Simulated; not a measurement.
Consider PN.

Input file:

```
crystal:
  lattice:
    - [2.6417683498, 0.0, 0.0]
    - [0.0, 2.6417683498, 0.0]
    - [0.0, 0.0, 2.6417683498]
  atoms:
    - { symbol: P, position: [0.5, 0.5, 0.5] }
    - { symbol: "N", position: [0.0, 0.0, 0.0] }
basis:
  ecutwfc: 420
kpoints:
  mp_grid: { grid: [20, 20, 20] }
hamiltonian:
  xc: pbe
  dispersion: d3bj
scf:
  occupations: { method: gaussian, width: 0.1 }
output:
  forces: true
  stress: true
  eigenvalues: true
  write_density: true
  write_potential: true
  elf: true
  volumetric_format: npy
relax:
  adjacent_minimum: "off"
  f_tol: 0.01
  max_steps: 80
  cell: { stress_tol: 0.05 }
```

Launched as:

```sh
dft run input.yaml --threads 1 --pin off --max-ram 2560MiB --backend cpu --events-out ev --progress --plain --runs-dir out
```

Below, planes, directions and counts refer to the conventional cell (a = 2.64 Å, b = 2.64 Å, c = 2.64 Å, α = 90.00°, β = 90.00°, γ = 90.00°).

Space group Pm-3m; a structure generated by program, which may or may not match a known phase.

All numbers below come from DFT PBE+D3(BJ), scalar-relativistic, plane waves, PAW.

### Predict the valence pseudo-density and electron localisation function between the atoms.

P–N (2.29 Å): ρ at the midpoint is about 0.44 e/Å³; the ELF peaks at about 0.80 in the valence shell of N, 0.6 Å from its nucleus, and drops to about 0.45 between the two atoms.

### Does the calculation make it a metal, or give it a gap?

It is metallic or semimetallic at this level of theory: no gap opens.

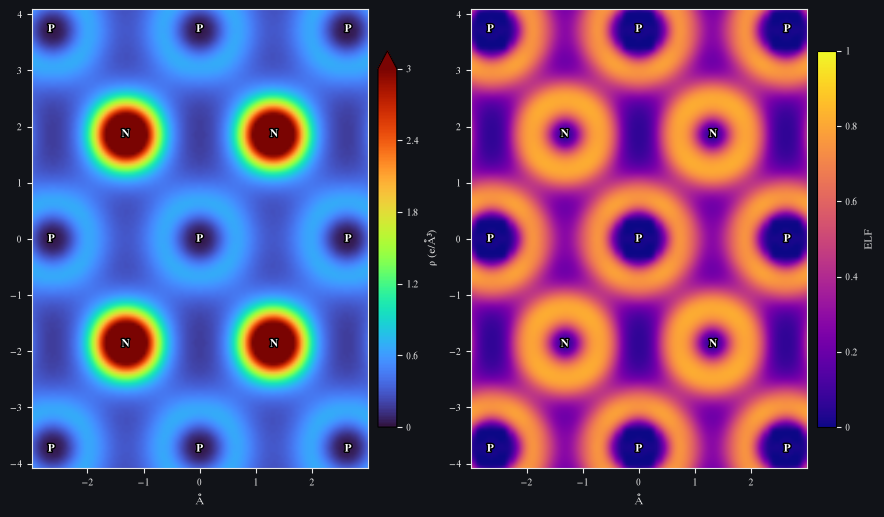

Computed valence pseudo-density and electron localisation function on the (101̄) plane of the conventional cell, in this order. 

Core electrons are frozen (PAW), and the valence fields are smoothed inside the atomic spheres.

Run time: the PBE+D3(BJ) cell relaxation behind this (2 atoms in its input) took 27 s on one thread of Arm Neoverse N1, with a peak memory of 0.34 GiB. The host was shared with other jobs. The program was a development build.
